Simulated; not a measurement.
## The substitutional impurity I_O in CaZnSi2O6 (C2/c) at charge 0

How does the lattice of CaZnSi2O6 (C2/c) respond to I_O at charge 0, and which states lie at the filling edge? The model is a cell of 40 host atoms with 1 O taken out and 1 I put in.

Program: an electronic-structure code. Level of theory: plane-wave PAW DFT, PBEsol; relaxation and single points of a defect supercell. Results are calculated unless marked as measured.

## Step 1: Set-up

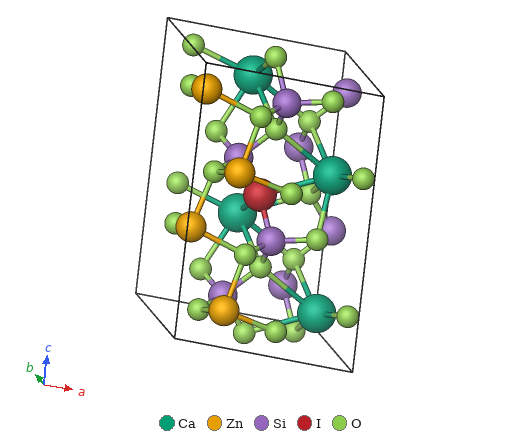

Start, viewed slightly off an axis; calcium teal, zinc orange, silicon purple, iodine red, oxygen green. Some periodic images of atoms are drawn too.

The cell holds 40 atoms: 4 Ca, 4 Zn, 8 Si, 1 I and 23 O. Its edges and angles: a = 6.637 Å, b = 6.637 Å, c = 10.520 Å, α = 101.8°, β = 101.8°, γ = 84.5°. It derives from CaZnSi2O6 (space group C2/c). Nearest the centre at fractional (0.332, 0.370, 0.498): I9 at 0.00 Å, Si25 at 1.67 Å, Si8 at 1.69 Å, O16 at 2.58 Å, Ca22 at 2.59 Å, O32 at 2.65 Å, O12 at 2.65 Å, O33 at 2.68 Å.

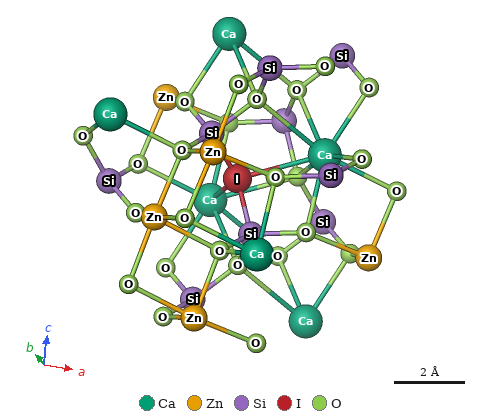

The atoms within 5 Å of the centre.

Coordinates:

```xyz
40
Lattice="4.9119 -4.4640 0.0100 4.9119 4.4640 0.0100 -2.9301 0.0000 10.1042" Properties=species:S:1:pos:R:3 pbc="T T T"
Ca    3.8131    1.7946    3.7990
Ca    4.5456   -1.7946    1.2730
Zn    3.8131   -3.6213    3.7990
Zn    4.5456    3.6213    1.2730
Si    2.4755    0.8333    1.1689
Si    6.6157    0.8333    1.3771
Si    5.8832   -0.8333    3.9032
Si    1.7430   -0.8333    3.6949
I     1.9911    0.1717    5.0357
O     5.6351    0.1717    2.5623
O     6.3676   -0.1717    0.0363
O     2.7236   -0.1717    2.5097
O     3.0664    2.2387    1.6502
O     6.0248    2.2387    0.8957
O     5.2923   -2.2387    3.4218
O     2.3339   -2.2387    4.1763
O     0.1902   -0.7995    3.2544
O     7.4360   -0.7995    4.3436
O     8.1685    0.7995    1.8176
O     0.9227    0.7995    0.7284
Ca    2.3481    1.7946    8.8511
Ca    3.0806   -1.7946    6.3251
Zn    2.3481   -3.6213    8.8511
Zn    3.0806    3.6213    6.3251
Si    1.0105    0.8333    6.2210
Si    5.1507    0.8333    6.4292
Si    4.4182   -0.8333    8.9552
Si    0.2779   -0.8333    8.7470
O     0.5260    0.1717   10.0878
O     4.1701    0.1717    7.6144
O     4.9026   -0.1717    5.0884
O     1.2585   -0.1717    7.5618
O     1.6014    2.2387    6.7023
O     4.5597    2.2387    5.9478
O     3.8272   -2.2387    8.4739
O     0.8689   -2.2387    9.2284
O    -1.2748   -0.7995    8.3065
O     5.9709   -0.7995    9.3957
O     6.7035    0.7995    6.8697
O    -0.5423    0.7995    5.7805
```

The host's dielectric constants go in as inputs: principal values (3.23, 3.29, 3.39) for the electrons alone, principal values (8.80, 9.57, 11.25) with the ions, computed on the host (DFPT, PBEsol).

The cell's shortest repeat is 6.6 Å.

Spin is on, and the cell's moment is fixed at 1 μB.

## Step 2: Relaxation, PBEsol

Each atom starts 0.08 Å or so off its site in a random direction. Forces are taken at one point at (¼, ¼, ¼). The electron count is odd, so at least one spin is unpaired; this run locks the moment at 1 μB.

Contents of q0_M1.relax/input.yaml:

```yaml
crystal:
  lattice:
    - [4.91185058, -4.46402304, 0.00995649]
    - [4.91185058, 4.46402304, 0.00995649]
    - [-1.46502732, 0.0, 5.05209785]
  atoms:
    - { symbol: Ca, position: [0.29899504, 0.70100496, 0.75] }
    - { symbol: Ca, position: [0.70100496, 0.29899504, 0.25] }
    - { symbol: Zn, position: [0.90560772, 0.09439228, 0.75] }
    - { symbol: Zn, position: [0.09439228, 0.90560772, 0.25] }
    - { symbol: Si, position: [0.19299258, 0.37965823, 0.23023289] }
    - { symbol: Si, position: [0.62034177, 0.80700742, 0.26976711] }
    - { symbol: Si, position: [0.80700742, 0.62034177, 0.76976711] }
    - { symbol: Si, position: [0.37965823, 0.19299258, 0.73023289] }
    - { symbol: O, position: [0.33188418, 0.37035756, 0.9953746] }
    - { symbol: O, position: [0.62964244, 0.66811582, 0.5046254] }
    - { symbol: O, position: [0.66811582, 0.62964244, 0.0046254] }
    - { symbol: O, position: [0.37035756, 0.33188418, 0.4953746] }
    - { symbol: O, position: [0.1098984, 0.61139228, 0.3252225] }
    - { symbol: O, position: [0.38860772, 0.8901016, 0.1747775] }
    - { symbol: O, position: [0.8901016, 0.38860772, 0.6747775] }
    - { symbol: O, position: [0.61139228, 0.1098984, 0.8252225] }
    - { symbol: O, position: [0.20490594, 0.02581285, 0.64371906] }
    - { symbol: O, position: [0.97418715, 0.79509406, 0.85628094] }
    - { symbol: O, position: [0.79509406, 0.97418715, 0.35628094] }
    - { symbol: O, position: [0.02581285, 0.20490594, 0.14371906] }
  supercell: [1, 1, 2]
  defects: [{ substitution: { at: 8, symbol: I } }]
basis:
  ecutwfc: 420
  xc_grid: 2
hamiltonian:
  xc: pbesol
  pseudopotentials: { kind: paw, paw: { folder: soft_1 }, xc_functional: pbe }
kpoints:
  mp_grid: { grid: [1, 1, 1], shift: [0.25, 0.25, 0.25] }
magnetization:
  spin_polarized: true
  initial_magnetization: 1
  spin_locking: { lock_magnetization: hard }
scf:
  occupations: { method: fixed }
  max_iter: 80
output:
  forces: true
  charged_corrections:
    epsilon: [[3.28, 0.0, 0.07], [0.0, 3.29, 0.0], [0.07, 0.0, 3.34]]
    static_epsilon: [[10.93, 0.0, -0.82], [0.0, 9.57, 0.0], [-0.82, 0.0, 9.12]]
relax:
  f_tol: 0.02
  max_steps: 80
  random_displacement: { amplitude: 0.08, seed: 524 }
checkpoint:
  write: "../q0_M1.relax.run"
  compress: false
  write_wavefunctions: true
  write_every: 100000
```

On the command line:

```console
$ dft run input.yaml --threads 4 --pin off --max-ram 15073MiB --backend cpu --events-out ev --progress --plain --runs-dir out
```

Numbers of over 12 decimals in the logs are rounded to 6 here.

What it wrote:

```text
[... repeated set-up lines and file paths are left out, and long positions are rounded to six places ...]
Engine: dft, aarch64-unknown-linux-gnu
Pseudopotentials: kind: paw
Pseudopotential: Ca, paw, valence charge 10, recommended cutoff 420 eV (normal), soft_1/Ca.paw
Pseudopotential: Zn, paw, valence charge 12, recommended cutoff 420 eV (normal), soft_1/Zn.paw
Pseudopotential: Si, paw, valence charge 4, recommended cutoff 420 eV (normal), soft_1/Si.paw
Pseudopotential: I, paw, valence charge 17, recommended cutoff 420 eV (normal), soft_1/I.paw
Pseudopotential: O, paw, valence charge 6, recommended cutoff 420 eV (normal), soft_1/O.paw
Functional definition: PBEsol
  exchange = pbesol_x
  correlation = pbesol_c
Crystal: 40 atoms, lattice volume = 443.362 Å³
Basis set: ecut = 420 eV, 8653 PW (Γ), exchange–correlation on 90×90×144 points (8 copies of the dense FFT grid, shifted against one another)
Bands: 178, of which v1, the nominal top of the filled ones, is band 138 counted from 1 (137 counted from 0)
Symmetry: 1 space group operations
k-points: 1
Non-local potential: Ca, projectors of the file, l = 0: 3, l = 1: 2, l = 2: 2
Non-local potential: Zn, projectors of the file, l = 0: 2, l = 1: 2, l = 2: 3, l = 3: 1
Non-local potential: Si, projectors of the file, l = 0: 2, l = 1: 2, l = 2: 1
Non-local potential: I, projectors of the file, l = 0: 2, l = 1: 2, l = 2: 2, l = 3: 1
Non-local potential: O, projectors of the file, l = 0: 2, l = 1: 2, l = 2: 1
PAW form: soft (Blöchl's): semilocal exchange-correlation on the pseudo side does not see the compensation charge
PAW frozen core: Ca, regenerated for the run's functional, and the local potential with it (the file was generated under x = pbe(κ = 0.804, μ = 0.219515), c = pbe(β = 0.066725))
PAW frozen core: Zn, regenerated for the run's functional, and the local potential with it (the file was generated under x = pbe(κ = 0.804, μ = 0.219515), c = pbe(β = 0.066725))
PAW frozen core: Si, regenerated for the run's functional, and the local potential with it (the file was generated under x = pbe(κ = 0.804, μ = 0.219515), c = pbe(β = 0.066725))
PAW frozen core: I, regenerated for the run's functional, and the local potential with it (the file was generated under x = pbe(κ = 0.804, μ = 0.219515), c = pbe(β = 0.066725))
PAW frozen core: O, regenerated for the run's functional, and the local potential with it (the file was generated under x = pbe(κ = 0.804, μ = 0.219515), c = pbe(β = 0.066725))
PAW one-centre angular grid: Ca, 110 points (default); XC on 64 Gauss nodes
PAW one-centre angular grid: Zn, 590 points (default); XC on 64 Gauss nodes
PAW one-centre angular grid: Si, 110 points (default); XC on 64 Gauss nodes
PAW one-centre angular grid: I, 590 points (default); XC on 64 Gauss nodes
PAW one-centre angular grid: O, 110 points (default); XC on 64 Gauss nodes
Initial density: superposition of atomic densities (chi_scale 0.1, normalization cell, long waves kept (reshape's long-wave potential 0.33 eV rms))
Starting moments: Σ|m| = 1 μB on 40 of 40 sites
Initial wavefunctions: pseudopotential atomic-orbital guess
Functional: x = pbesol(κ = 0.804, μ = 0.123457), c = pbesol(β = 0.046)
SCF iter   1: F=—  HF=-45638.012453 eV  |F-HF|=—  |Δ(HF+E_count)|=         —  Δρ=5.40e-2 (↑5.40e-2 ↓5.27e-2)  dr2=6.13e1  dr2_m=1.38e-1  M=1.000 μB ∫|m|=1.027 μB  β_m=0.30  ethr=3.10e-3  ⟨swp⟩=10.0  Hψ=1429  notcnv=0  defer=76
preconditioner: auto → Resta (q_TF=auto, 2.520 Å⁻¹)  ε∞=4.1  [insulator: Δε(μ)=0.081 eV  Ē_g=16.064 eV  n_scr=128 (ndim 8)  ℏωp=28.3 eV  f_vac=0.000  ε∞_Penn≈4.1]
spin=Collinear: Resta preconditioning applied to the charge; magnetization (m = ρ↑ − ρ↓) channel mixes plain (no charge-response kernel on spin).
SCF iter   2: F=—  HF=-45625.411866 eV  |F-HF|=—  |Δ(HF+E_count)|=    1.26e1  Δρ=3.17e-2 (↑3.17e-2 ↓3.17e-2)  dr2=2.42e1  dr2_m=4.36e-2  M=1.000 μB ∫|m|=1.018 μB  β_m=0.51  ethr=3.10e-3  ⟨swp⟩=7.5  Hψ=726  notcnv=0  defer=76
SCF iter   3: F=—  HF=-45618.148122 eV  |F-HF|=—  |Δ(HF+E_count)|=    7.26e0  Δρ=9.71e-3 (↑9.53e-3 ↓9.71e-3)  dr2=1.73e0  dr2_m=1.44e-2  M=1.000 μB ∫|m|=1.017 μB  β_m=0.56  ethr=3.10e-3  ⟨swp⟩=10.0  Hψ=716  notcnv=0  defer=75
SCF iter   4: F=—  HF=-45617.823761 eV  |F-HF|=—  |Δ(HF+E_count)|=   3.24e-1  Δρ=4.74e-3 (↑4.74e-3 ↓4.29e-3)  dr2=2.62e-1  dr2_m=6.89e-3  M=1.000 μB ∫|m|=1.023 μB  β_m=0.67  ethr=6.28e-4  ⟨swp⟩=4.5  Hψ=546  notcnv=0  defer=77
SCF iter   5: F=—  HF=-45617.835394 eV  |F-HF|=—  |Δ(HF+E_count)|=   1.16e-2  Δρ=1.66e-3 (↑1.66e-3 ↓1.42e-3)  dr2=4.10e-2  dr2_m=6.65e-4  M=1.000 μB ∫|m|=1.029 μB  β_m=0.69  ethr=9.52e-5  ⟨swp⟩=6.0  Hψ=552  notcnv=0  defer=77
SCF iter   6: F=—  HF=-45617.832623 eV  |F-HF|=—  |Δ(HF+E_count)|=   2.77e-3  Δρ=6.31e-4 (↑6.31e-4 ↓5.99e-4)  dr2=6.25e-3  dr2_m=3.10e-5  M=1.000 μB ∫|m|=1.031 μB  β_m=0.72  ethr=1.49e-5  ⟨swp⟩=5.5  Hψ=536  notcnv=0  defer=77
SCF iter   7: F=—  HF=-45617.833059 eV  |F-HF|=—  |Δ(HF+E_count)|=   4.36e-4  Δρ=2.92e-4 (↑2.92e-4 ↓2.69e-4)  dr2=1.07e-3  dr2_m=8.15e-6  M=1.000 μB ∫|m|=1.032 μB  β_m=0.76  ethr=2.27e-6  ⟨swp⟩=3.5  Hψ=675  notcnv=0  defer=77
SCF iter   8: F=—  HF=-45617.833341 eV  |F-HF|=—  |Δ(HF+E_count)|=   2.82e-4  Δρ=1.25e-4 (↑1.25e-4 ↓1.23e-4)  dr2=2.34e-4  dr2_m=1.82e-6  M=1.000 μB ∫|m|=1.032 μB  β_m=0.82  ethr=3.90e-7  ⟨swp⟩=2.5  Hψ=496  notcnv=0  defer=77
SCF iter   9: F=—  HF=-45617.833393 eV  |F-HF|=—  |Δ(HF+E_count)|=   5.23e-5  Δρ=5.38e-5 (↑5.38e-5 ↓5.17e-5)  dr2=3.59e-5  dr2_m=3.19e-7  M=1.000 μB ∫|m|=1.032 μB  β_m=0.73  ethr=8.52e-8  ⟨swp⟩=3.0  Hψ=515  notcnv=0  defer=77
SCF iter  10: F=—  HF=-45617.833387 eV  |F-HF|=—  |Δ(HF+E_count)|=   5.91e-6  Δρ=2.01e-5 (↑2.01e-5 ↓1.96e-5)  dr2=4.12e-6  dr2_m=3.17e-8  M=1.000 μB ∫|m|=1.032 μB  β_m=0.68  ethr=3.64e-9  ⟨swp⟩=7.5  Hψ=1149  notcnv=0
SCF iter  11: F=-45617.833388 eV  HF=-45617.833388 eV  |F-HF|=3.26e-7  |Δ(HF+E_count)|=   2.24e-7  Δρ=8.31e-6 (↑8.31e-6 ↓7.70e-6)  dr2=6.97e-7  dr2_m=1.43e-8  M=1.000 μB ∫|m|=1.032 μB  ethr=1.50e-9  ⟨swp⟩=4.5  Hψ=836  notcnv=0
SCF 1 converged in 11 iterations: F = -45617.833388 eV  dr2 = 6.97e-7
  greatest PAW one-centre occupation: 1.001 electrons in one spin orbital (limit 2), on the I atom at site 8 (counted from 0), in its partial waves of l = 2
relax step   1: F+E_penalty+E_count = -45617.83338792 eV  Δ(F+E_penalty+E_count) = +0.000e0 eV  max|allowed force component| = 3.527e1 eV/Å  Δτ_max = 0.0000 Å  (11 SCF iters, dr2 threshold 1.00e-5 eV, accepted)
[... the SCF cycles and remarks between the steps are left out from here to the last step ...]
[...]
SCF iter   5: F=—  HF=-45641.123739 eV  |F-HF|=—  |Δ(HF+E_count)|=   4.95e-8  Δρ=3.96e-6 (↑3.86e-6 ↓3.96e-6)  dr2=2.66e-7  dr2_m=1.06e-9  M=1.000 μB ∫|m|=1.049 μB  β_m=0.72  ethr=5.70e-10  ⟨swp⟩=2.0  Hψ=544  notcnv=0  defer=77
SCF iter   6: F=-45641.123739 eV  HF=-45641.123739 eV  |F-HF|=3.04e-8  |Δ(HF+E_count)|=   1.70e-9  Δρ=1.92e-6 (↑1.92e-6 ↓1.91e-6)  dr2=4.83e-8  dr2_m=1.62e-10  M=1.000 μB ∫|m|=1.049 μB  ethr=3.64e-11  ⟨swp⟩=4.0  Hψ=1081  notcnv=0
SCF 16 converged in 6 iterations: F = -45641.123739 eV  dr2 = 4.83e-8
relax step  16: F+E_penalty+E_count = -45641.12373860 eV  Δ(F+E_penalty+E_count) = -3.975e-4 eV  max|allowed force component| = 1.780e-2 eV/Å  Δτ_max = 0.0058 Å  (6 SCF iters, accepted)
NSCF: frozen V_eff on 1 k-points
the band table was solved once a step of the walk had ended and its energy, with any forces and stress, was formed, with the checks that follow a solve (1796 applications of the Hamiltonian). They found nothing against the state; [...]
SCF converged after 6 iterations
Stability checked in part: among states of this total moment the steps that led to this state did not find it unstable. No probe was made; neither looks for a lower state of another moment (fixed_total_moment; see scf.lower_state_search)
Magnetization: 1.0000 μB (138.0000 up, 137.0000 down)
Absolute magnetization: 1.0520 μB (∫|ρ↑−ρ↓|, with the PAW one-centre terms)
Spin contamination: 0.0017 ħ² per cell (⟨S²⟩ above its minimum at these occupations)
Per-site moments (μB) at R_I (Å): [(0.00316854, 0.891028), (0.0010112, 0.942446), (0.00252128, 0.826720), [... 37 left out ...]
Free energy (F): -45641.123739 eV
Harris-Foulkes:  -45641.123739 eV  (|F-HF|=3.04e-8)
Internal energy: -45641.123739 eV  (E = F + TS)
E sigma→0 (E₀):  -45641.123739 eV
Fermi energy:    10.198322 (↑ 10.198322, ↓ 8.030529) eV
--- Per-component energies (eV) ---
  E_band       = -590.273895
  E_kinetic    = 6072.057465
  E_local      = -20594.281177  (includes V_loc(G=0)·N_el)
  E_nonlocal   = 5190.875499
  E_hartree    = 7773.175025
  E_xc         = -3025.824384
  E_vxc        = -3454.860491  (∫ρ·V_xc dr)
  E_paw        = -23141.994613  (= ΣΔE_a)
  E_vpaw       = -3350.426941  (= ΣTr[D̂ρ^β])
  E_aug_tail   = 0.014771  (compensation charges beyond the density's cutoff)
  E_ewald      = -17920.287170
  E_core_change = 5.140845  (= ΣΔE_core)
  E_smearing   = -0.000000  (= −TS)
  E_closure    = 0.000000  (closes the sum)
  Σ components = -45641.123739   (vs F -45641.123739, Δ=0.00e0)
--- Forces (eV/Å), atoms counted from 1 ---
  atom   1  Ca    -0.00334865    -0.01779980     0.01136531
  atom   2  Ca     0.00138734    -0.01005889    -0.01090423
  atom   3  Zn    -0.00220041    -0.00233978    -0.00049038
  atom   4  Zn     0.00100230    -0.00322336    -0.00727859
  atom   5  Si     0.00032042    -0.00902440    -0.00704523
  atom   6  Si     0.00228941    -0.00416583    -0.01592105
  atom   7  Si     0.01061343    -0.00327394     0.00412464
  atom   8  Si     0.01322957     0.00950480     0.00323035
  atom   9  I      0.00306817     0.00903179    -0.00344192
  atom  10  O      0.00104607     0.00208428    -0.00633331
  atom  11  O     -0.00297619    -0.00266956     0.01326816
  atom  12  O      0.00025720    -0.00993571    -0.00687843
  atom  13  O     -0.00512798     0.00612267     0.00747762
  atom  14  O      0.00088178    -0.00374640     0.01224502
  atom  15  O     -0.01335317     0.00552912     0.00183567
  atom  16  O     -0.00617329    -0.00363421    -0.00584498
  atom  17  O     -0.00480646     0.01382292    -0.00351377
  atom  18  O     -0.00200178     0.01026968    -0.00252917
  atom  19  O     -0.00228511     0.00735167     0.00444854
  atom  20  O     -0.00410090     0.00441088    -0.00043528
  atom  21  Ca     0.00376836     0.00547143    -0.00502797
  atom  22  Ca    -0.00417914    -0.00607482    -0.00000693
  atom  23  Zn     0.00120800    -0.00003365     0.00014649
  atom  24  Zn    -0.00103767     0.00394319     0.00517534
  atom  25  Si    -0.00748130    -0.00490075     0.00470867
  atom  26  Si    -0.00947028     0.00854344    -0.01270600
  atom  27  Si     0.00582183     0.00459584    -0.00442777
  atom  28  Si    -0.00930437    -0.01181876     0.00505131
  atom  29  O      0.00297679     0.01384402    -0.00032825
  atom  30  O      0.00107265     0.00354340     0.00630932
  atom  31  O      0.01242021    -0.01247098     0.00636525
  atom  32  O     -0.00215361     0.00277912    -0.00312370
  atom  33  O      0.00114645    -0.00100278    -0.00239918
  atom  34  O      0.00215633    -0.00063292     0.00321576
  atom  35  O      0.00488061    -0.00190699     0.00144386
  atom  36  O      0.00001070    -0.00029059     0.00164990
  atom  37  O      0.00351477    -0.00160840    -0.00245331
  atom  38  O      0.00002763     0.00018962     0.00727331
  atom  39  O      0.00173742    -0.00095732     0.00404874
  atom  40  O      0.00522383     0.00066502    -0.00216084
  max |Σ_I F_I| component: 1.33e-4 eV/Å
--- Band table (eV) ---
  k-point 0 ↑: bands = ["-35.8852", "-35.8435", "-35.8227", "-35.7175", [... 170 left out ...] "16.9420", "17.0763", "17.1612", "17.2491"]
  k-point 0 ↓: bands = ["-35.8847", "-35.8427", "-35.8221", "-35.7166", [... 170 left out ...] "16.9733", "17.1058", "17.2168", "17.3094"]
--- Relaxed structure (16 steps of the walk, 14 accepted, 0 SCFs on fresh bases) ---
  F+E_penalty+E_count = -45641.12373860 eV   max|allowed force component| = 1.780e-2 eV/Å
  atoms:
    - { symbol: Ca, position: [0.328021, 0.761916, 0.374660] }
    - { symbol: Ca, position: [0.720029, 0.322476, 0.121599] }
    - { symbol: Zn, position: [0.906647, 0.100449, 0.377687] }
    - { symbol: Zn, position: [0.081999, 0.891232, 0.120672] }
    - { symbol: Si, position: [0.208976, 0.380721, 0.115075] }
    - { symbol: Si, position: [0.618910, 0.821545, 0.137417] }
    - { symbol: Si, position: [0.813683, 0.628052, 0.385525] }
    - { symbol: Si, position: [0.443712, 0.099858, 0.288272] }
    - { symbol: I, position: [0.305495, 0.419917, 0.482125] }
    - { symbol: O, position: [0.643648, 0.668053, 0.249134] }
    - { symbol: O, position: [0.674716, 0.633410, 0.006222] }
    - { symbol: O, position: [0.418781, 0.304918, 0.217448] }
    - { symbol: O, position: [0.132274, 0.607140, 0.178276] }
    - { symbol: O, position: [0.381860, 0.880879, 0.072242] }
    - { symbol: O, position: [0.873603, 0.388171, 0.341951] }
    - { symbol: O, position: [0.619551, 0.095442, 0.420265] }
    - { symbol: O, position: [0.213429, 0.038480, 0.298994] }
    - { symbol: O, position: [0.987035, 0.800114, 0.429351] }
    - { symbol: O, position: [0.803104, 0.981499, 0.174067] }
    - { symbol: O, position: [0.036636, 0.211626, 0.072394] }
    - { symbol: Ca, position: [0.308196, 0.695478, 0.875191] }
    - { symbol: Ca, position: [0.667912, 0.261251, 0.641538] }
    - { symbol: Zn, position: [0.913888, 0.087760, 0.883071] }
    - { symbol: Zn, position: [0.088587, 0.896233, 0.629839] }
    - { symbol: Si, position: [0.128847, 0.385118, 0.649787] }
    - { symbol: Si, position: [0.620475, 0.801349, 0.641491] }
    - { symbol: Si, position: [0.808263, 0.615723, 0.885463] }
    - { symbol: Si, position: [0.374487, 0.191765, 0.871039] }
    - { symbol: O, position: [0.321767, 0.387293, 0.989471] }
    - { symbol: O, position: [0.623316, 0.658823, 0.755454] }
    - { symbol: O, position: [0.668236, 0.657719, 0.499640] }
    - { symbol: O, position: [0.344304, 0.333479, 0.753512] }
    - { symbol: O, position: [0.050785, 0.618711, 0.690731] }
    - { symbol: O, position: [0.393055, 0.907009, 0.602721] }
    - { symbol: O, position: [0.889044, 0.382024, 0.838613] }
    - { symbol: O, position: [0.609866, 0.119250, 0.913583] }
    - { symbol: O, position: [0.205338, 0.019779, 0.826813] }
    - { symbol: O, position: [0.975734, 0.789624, 0.932011] }
    - { symbol: O, position: [0.799442, 0.962432, 0.692647] }
    - { symbol: O, position: [-0.010064, 0.194578, 0.584378] }
```

Elapsed: 94 s, on 4 threads of Arm Neoverse V2, shared host; peak memory 1.2 GiB.

(Part 1 of 2 ends here.)

[Logs are printed without paths, hosts, clocks, repeated set-up lines and the standing remarks that a program may print on its own settings, such as how far it seeks lower states.]

[Hosts, paths, dates, database ids (printed as entryN), source tags and the programs' standing remarks are cut or masked in the printed files.]

[A defect's name tells the site on which it was built; relaxed atoms can leave that site.]

[For some hosts the program warned that the k-mesh of the response run may be too coarse for force constants and the static dielectric constant; such warnings are not shown here.]
